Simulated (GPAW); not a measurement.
# The band structure of K₂Se

K₂Se (space group Fm3̄m, No. 225); a = 7.676 Å. The bands below were taken from an LDA calculation by GPAW (a plane-wave cutoff of 450 eV). Dots are the computed points. Zero is the top of the valence band.

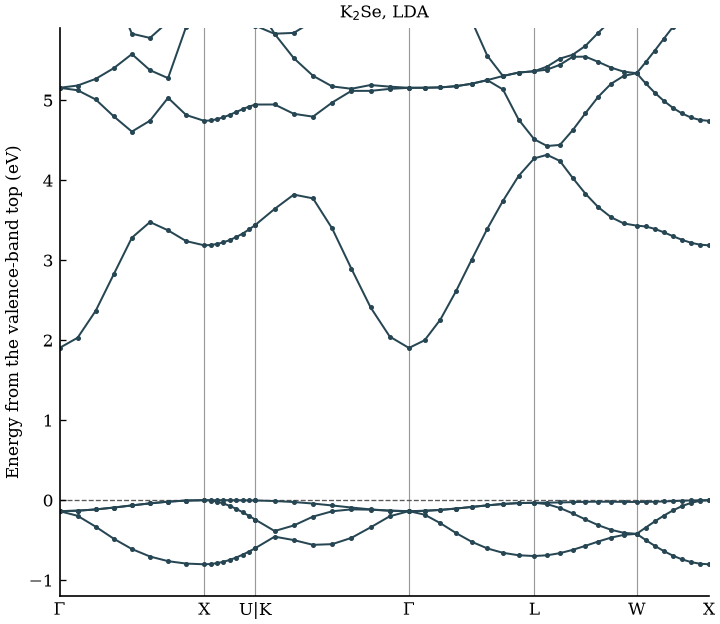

Along this path the valence-band top lies at X and the conduction-band bottom at Γ. The gap between them is 1.90 eV and indirect; the smallest vertical gap is 2.04 eV, at Γ. The uppermost set of filled bands, three in number, spans 0.8 eV on these lines. Gaps from LDA tend to fall short of measured ones, often by a third or more. The run leaves out spin–orbit coupling, which splits some of these bands by up to a few tenths of an eV.

| point | highest filled (eV) | lowest empty (eV) | difference (eV) |
| --- | --- | --- | --- |
| Γ | −0.14 | 1.90 | 2.04 |
| X | 0.00 | 3.19 | 3.19 |
| U | 0.00 | 3.44 | 3.45 |
| K | 0.00 | 3.44 | 3.45 |
| L | −0.03 | 4.27 | 4.31 |
| W | −0.02 | 3.43 | 3.46 |

Measured cost of this study's runs, whether or not they are used above (GPAW, LDA, K2Se, 3 atoms, cutoff 450 eV), all on 4 MPI ranks of Intel Xeon 6975P-C (Granite Rapids), shared host:

| run | k-mesh | wall time |
| --- | --- | --- |
| SCF | 6×6×6 | 6.8 s |
| bands | – | 17 s |

Each time is that of one step. Some steps read the files of earlier runs, which need not all be listed here.
